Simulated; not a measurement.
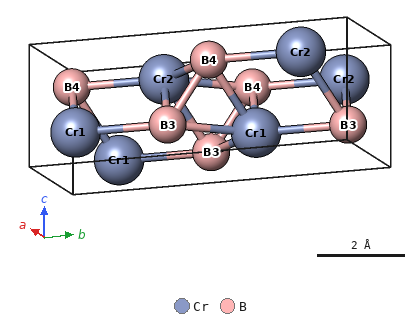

The structure (ball-and-stick view of the cell 2 times as large as that of the calculation, set on its symmetry axes, seen at an oblique angle; atoms are numbered from 1 in the order of the input).

# Band-structure calculation, with input and output: CrB

System: CrB (Cmcm, 4 atoms in the cell).
Method: DFT r2SCAN, scalar-relativistic, plane waves, PAW, no spin polarisation.

The structure derives from an entry of the Crystallography Open Database. Figures and captions count atoms from 1; the log counts them from 0 in places.

### Output
```
scf.n_extra_bands = 10 over 17 filled bands (N_el = 34.0): the run solves 27 bands
Engine: dft, x86_64-unknown-linux-gnu
Pseudopotentials: kind: paw
Pseudopotential: Cr, paw, valence charge 14, recommended cutoff 500 eV (meta_gga), Cr.paw
Pseudopotential: B, paw, valence charge 3, recommended cutoff 500 eV (meta_gga), B.paw
Functional definition: r2SCAN
  parameter k0 = 0.174
  parameter k1 = 0.065
  parameter a1 = 4.9479
  exchange = r2scan_x(k0 = k0, k1 = k1, a1 = a1)
  correlation = r2scan_c
Crystal: 4 atoms, lattice volume = 32.836 Å³
Basis set: ecut = 500 eV, 833 PW (Γ), exchange–correlation on 128×128×96 points (64 copies of the dense FFT grid, shifted against one another)
Bands: 27, of which v1, the nominal top of the filled ones, is band 17 counted from 1 (16 counted from 0)
Symmetry: 8 space group operations
Space group: Cmcm (ITA 63), of the structure as read, at distance tolerance 3.2e-5 Å
k-points: 584 of 3584
Non-local potential: Cr, projectors of the file, l = 0: 3, l = 1: 2, l = 2: 3, l = 3: 1
Non-local potential: B, projectors of the file, l = 0: 2, l = 1: 2, l = 2: 1
PAW form: soft (Blöchl's): semilocal exchange-correlation on the pseudo side does not see the compensation charge
PAW frozen core: Cr, regenerated for the run's functional (the file was generated under x = pbe(κ = 0.804, μ = 0.2195149727645171), c = pbe(β = 0.06672455060314922))
PAW frozen core: B, regenerated for the run's functional (the file was generated under x = pbe(κ = 0.804, μ = 0.2195149727645171), c = pbe(β = 0.06672455060314922))
PAW one-centre angular grid: Cr, 590 points (default); XC on 160 Gauss nodes
PAW one-centre angular grid: B, 302 points (default); XC on 160 Gauss nodes
Initial density: superposition of atomic densities (neutral atoms: chi_scale 0, normalization atom), corrected by the library's trained network
Initial wavefunctions: pseudopotential atomic-orbital guess
Functional: x = r2scan, c = r2scan; τ floored in thin density (d = 2e-4 eV/Å³)
SCF iter   1: F=—  HF=-7080.167897 eV  |F-HF|=—  |Δ(HF+E_count)|=         —  Δρ=1.27e-2  dr2=3.16e-2  dr2_τ=2.86e-1  ethr=1.77e-3  ⟨swp⟩=5.0  Hψ=58798  notcnv=0  defer=497
preconditioner: auto → Kerker (q_TF=auto, 2.744 Å⁻¹)  [metal: Δε(μ)=0.005 eV  Ē_g=9.906 eV  σ=0.100 eV  W_gap=0.03  n_scr=12 (ndim 8)  ℏωp=27.5 eV  f_vac=0.000  D(μ)=2.35/eV (n_scr^D=26)]
SCF iter   2: F=—  HF=-7080.196852 eV  |F-HF|=—  |Δ(HF+E_count)|=   2.90e-2  Δρ=7.29e-3  dr2=1.36e-2  dr2_τ=8.60e-4  ethr=9.30e-5  ⟨swp⟩=2.7  Hψ=33113  notcnv=0  defer=1919
SCF iter   3: F=—  HF=-7080.196385 eV  |F-HF|=—  |Δ(HF+E_count)|=   4.66e-4  Δρ=4.02e-3  dr2=3.30e-3  dr2_τ=2.19e-4  ethr=4.00e-5  ⟨swp⟩=1.4  Hψ=14629  notcnv=0  defer=1919
SCF iter   4: F=—  HF=-7080.196656 eV  |F-HF|=—  |Δ(HF+E_count)|=   2.70e-4  Δρ=4.29e-4  dr2=5.28e-5  dr2_τ=1.12e-5  ethr=9.70e-6  ⟨swp⟩=2.1  Hψ=18758  notcnv=0  defer=1919
SCF iter   5: F=—  HF=-7080.196664 eV  |F-HF|=—  |Δ(HF+E_count)|=   7.98e-6  Δρ=1.67e-4  dr2=9.29e-6  dr2_τ=3.59e-7  ethr=1.55e-7  ⟨swp⟩=2.3  Hψ=19780  notcnv=0  defer=1919
SCF iter   6: F=—  HF=-7080.196663 eV  |F-HF|=—  |Δ(HF+E_count)|=   3.36e-7  Δρ=3.44e-5  dr2=4.83e-7  dr2_τ=2.21e-8  ethr=2.73e-8  ⟨swp⟩=2.3  Hψ=20538  notcnv=0  defer=1919
SCF iter   7: F=-7080.196663 eV  HF=-7080.196663 eV  |F-HF|=2.01e-8  |Δ(HF+E_count)|=   4.85e-9  Δρ=1.00e-5  dr2=3.41e-8  dr2_τ=5.76e-10  ethr=2.94e-10  ⟨swp⟩=11.6  Hψ=94263  notcnv=0
SCF 1 converged in 7 iterations: F = -7080.196663 eV  dr2 = 3.41e-8
  greatest PAW one-centre occupation: 1.000 electrons in one spin orbital (limit 2), on the Cr atom at site 1 (counted from 0), in its partial waves of l = 0
NSCF: frozen V_eff on 158 k-points
NSCF: frozen V_eff on 1727 k-points
SCF converged after 7 iterations
Free energy (F): -7080.196663 eV
Harris-Foulkes:  -7080.196663 eV  (|F-HF|=2.01e-8)
Internal energy: -7080.184821 eV  (E = F + TS)
E sigma→0 (E₀):  -7080.190742 eV
Entropy (-TS):   -0.011842 eV (-2.960 meV/atom)
Fermi energy:    18.602693 eV
--- Per-component energies (eV) ---
  E_band       = -294.230756
  E_kinetic    = 791.739657
  E_local      = -2598.134976  (includes V_loc(G=0)·N_el)
  E_nonlocal   = 178.524924
  E_hartree    = 1146.139654
  E_xc         = -342.166423
  E_vxc        = -489.227343  (∫ρ·V_xc dr)
  E_paw        = -2564.540403  (= ΣΔE_a)
  E_vpaw       = -498.840755  (= ΣTr[D̂ρ^β])
  E_aug_tail   = 0.000441  (compensation charges beyond the density's cutoff)
  E_vtau       = 29.434372  (kinetic-family band-sum trace: ∫τ·v_τ [+ j·A + Jᵃ·Aᵃ] dr)
  E_ewald      = -3691.166157
  E_core_change = -0.581539  (= ΣΔE_core)
  E_smearing   = -0.011842  (= −TS)
  E_closure    = 0.000000  (closes the sum)
  Σ components = -7080.196663   (vs F -7080.196663, Δ=0.00e0)
--- Forces (eV/Å), atoms counted from 1 ---
  atom   1  Cr     0.00000000     0.00108422     0.00000000
  atom   2  Cr     0.00000000    -0.00108422     0.00000000
  atom   3  B      0.00000000     0.00213581     0.00000000
  atom   4  B      0.00000000    -0.00213581     0.00000000
  max |Σ_I F_I| component: 0.00e0 eV/Å
--- Stress (GPa, compression-positive) ---
       -0.005592       0.000000       0.000000
        0.000000       0.000980       0.000000
        0.000000       0.000000      -0.007617
  P = ⅓ Tr σ = -0.0041 GPa (-0.041 kbar)
--- Band table (eV; the first three rows and the last of 584) ---
  k-point 0: bands = ["-56.3450", "-56.2164", "-26.6673", "-26.4720", "-26.4499", "-26.3159", "-26.2257", "-26.2029", "4.2071", "10.8288", "14.2225", "14.7451", "15.0173", "15.0888", "16.7558", "17.7126", "18.2096", "18.4284", "18.8899", "19.3775", "19.7608", "22.8094", "23.7939", "24.7922", "27.7269", "28.0758", "29.6107"]
  k-point 1: bands = ["-56.3427", "-56.2173", "-26.6612", "-26.4777", "-26.4474", "-26.3167", "-26.2365", "-26.2071", "4.2909", "10.8984", "14.1879", "14.2718", "14.9723", "15.4408", "16.6827", "17.5446", "18.2854", "18.4455", "18.9151", "19.3704", "19.8135", "22.7985", "23.8194", "25.0229", "27.8083", "27.9599", "29.6977"]
  k-point 2: bands = ["-56.3360", "-56.2201", "-26.6436", "-26.4931", "-26.4400", "-26.3192", "-26.2668", "-26.2200", "4.5393", "11.0913", "13.3266", "14.4119", "14.8598", "15.7362", "16.4716", "17.1165", "18.4879", "18.5234", "18.9826", "19.3603", "19.9554", "22.7338", "23.9008", "25.6180", "27.2890", "28.5411", "29.8233"]
  k-point 583: bands = ["-56.2666", "-56.2666", "-26.7024", "-26.7024", "-26.3659", "-26.3659", "-26.2265", "-26.2265", "8.2933", "8.2933", "12.8868", "12.8868", "15.8165", "15.8165", "16.4882", "16.4882", "17.8429", "17.8429", "18.9942", "18.9942", "20.1454", "20.1454", "25.9064", "25.9064", "29.6544", "29.6544", "31.6716"]
--- Löwdin populations: 4 sites ---
  site symbol       q [e]
     0     Cr     13.4573
     1     Cr     13.4573
     2      B      3.4812
     3      B      3.4812
  spilling = 0.003614 (of n_electrons = 34.000000)
--- Bader charges: 4 sites ---
  site symbol  charge [e]  shift [e]
     0     Cr      0.8372     0.0023
     1     Cr      0.8372     0.0023
     2      B     -0.8372     0.0023
     3      B     -0.8372     0.0023
  estimated error of the sums over rays = 7.4e-4 e
```

### File bader_charges.tsv
```
# site	symbol	x_ang	y_ang	z_ang	partial_charge_e	electrons	volume_ang3	relative_density_drop	shared_charge_e	partial_wave_shift_e
# quadrature_error_electrons = 7.4e-4
0	Cr	1.4520	-2.7652	0.7253	0.83718	23.16282	8.61	-	0.83718	0.00228
1	Cr	1.4520	2.7652	2.1758	0.83718	23.16282	8.61	-	0.83718	0.00228
2	B	1.4520	-0.5071	0.7253	-0.83716	5.83716	7.81	-	-0.83716	0.00228
3	B	1.4520	0.5071	2.1758	-0.83719	5.83719	7.81	-	-0.83719	0.00228
```

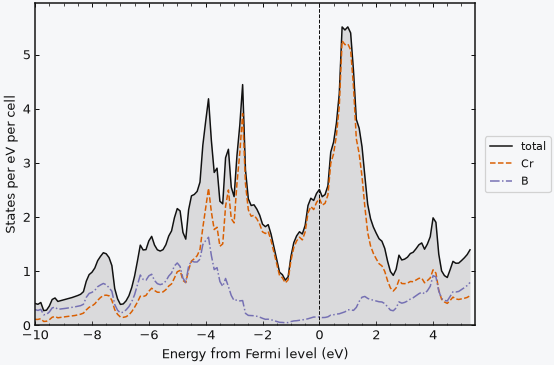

Density of states (projected on Löwdin-orthogonalised atomic shells), with energies from the Fermi level. There are states at the Fermi level: a metal at this level of theory.

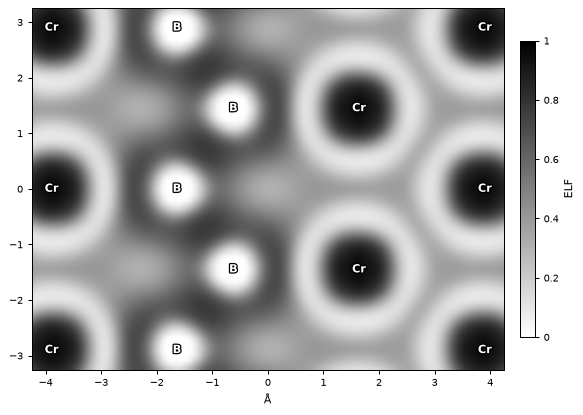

ELF on the (100) plane of the conventional cell. Atoms in the plane: Cr and B. Cr–B (2.26 Å): the ELF is about 0.30 at the midpoint. The strong features right at Cr lie inside the PAW spheres (semicore, d or f shells) and say nothing about bonding. In a PAW calculation such maps are meaningful between the atoms, not at the nuclei.

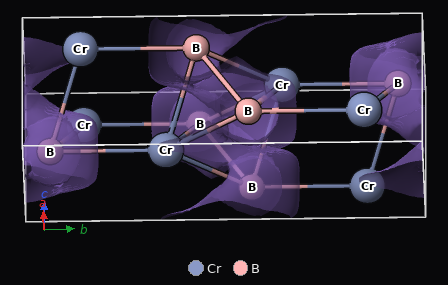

Isosurface of the electron localisation function at 0.6 (purple), seen at an oblique angle. Core shells and regions of very low density are left out. Sticks mark near contacts. The outline is the cell set on symmetry axes. Values along the shortest contacts: Cr–B (2.15 Å): the ELF is about 0.30 at the midpoint.

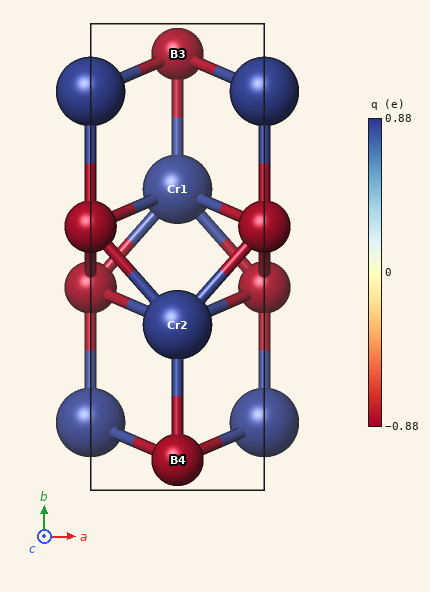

Bader charges, as the colour of each atom (ball-and-stick view of the cell 2 times as large as that of the calculation, set on its symmetry axes, along the c axis; atoms are numbered from 1 in the order of the input). By element: Cr +0.84 and B −0.84 e.

The run was set up as follows.

### Input
```yaml
crystal:
  lattice:
    - [1.4520077371, -3.8975745579, 0.0]
    - [1.4520077371, 3.8975745579, 0.0]
    - [0.0, 0.0, 2.901054039]
  atoms:
    - { symbol: Cr, position: [0.8547297576, 0.1452702424, 0.25] }
    - { symbol: Cr, position: [0.1452702424, 0.8547297576, 0.75] }
    - { symbol: B, position: [0.5650494558, 0.4349505442, 0.25] }
    - { symbol: B, position: [0.4349505442, 0.5650494558, 0.75] }
basis:
  ecutwfc: 500
kpoints:
  mp_grid: { grid: [16, 16, 14] }
  band_path:
    path:
      - [[0.0, 0.0, 0.0], [-0.5, 0.5, 0.0], [-0.28469677, 0.71530323, 0.0]]
      - [[0.28469677, 0.28469677, 0.0], [0.0, 0.0, 0.0], [0.0, 0.0, 0.5], [0.28469677, 0.28469677, 0.5]]
      - [[-0.28469677, 0.71530323, 0.5], [-0.5, 0.5, 0.5], [-0.5, 0.5, 0.0]]
      - [[0.0, 0.0, 0.0], [0.0, 0.5, 0.0], [0.0, 0.5, 0.5], [0.0, 0.0, 0.5], [-0.5, 0.5, 0.5]]
    npoints: 14
hamiltonian:
  xc: r2scan
scf:
  occupations: { method: gaussian, width: 0.1 }
  n_extra_bands: 10
output:
  forces: true
  stress: true
  eigenvalues: true
  populations: true
  dos: { projected: true, de: 0.02, nscf_kmesh: { grid: [24, 24, 21] } }
  bader: true
  write_density: true
  write_potential: true
  elf: true
  volumetric_format: npy
```

Launch command:
```bash
dft run input.yaml --threads 2 --pin off --max-ram 5120MiB --backend cpu --events-out ev --progress --plain --runs-dir out
```

### Summary

| quantity | value |
| --- | --- |
| outcome | converged |
| space group (tolerance 0.01 Å) | Cmcm (63) |
| electrons treated | 34 |
| free energy | −7080.1967 eV |
| Fermi energy | 18.603 eV |
| gap on the k-point mesh | none (metallic) |
| pressure | 0.00 GPa |
| largest force (length of the vector) | 0.002 eV/Å |
| hardware | 2 threads of Intel Xeon @ 2.50GHz (Skylake/Cascade Lake), 189 GiB of memory available, shared host |
| wall time | 3.6 min (CPU time 6.5 min) |
| peak memory | 1.4 GiB |

### Remarks

The run has no spin polarisation, so a magnetic state may lie lower.
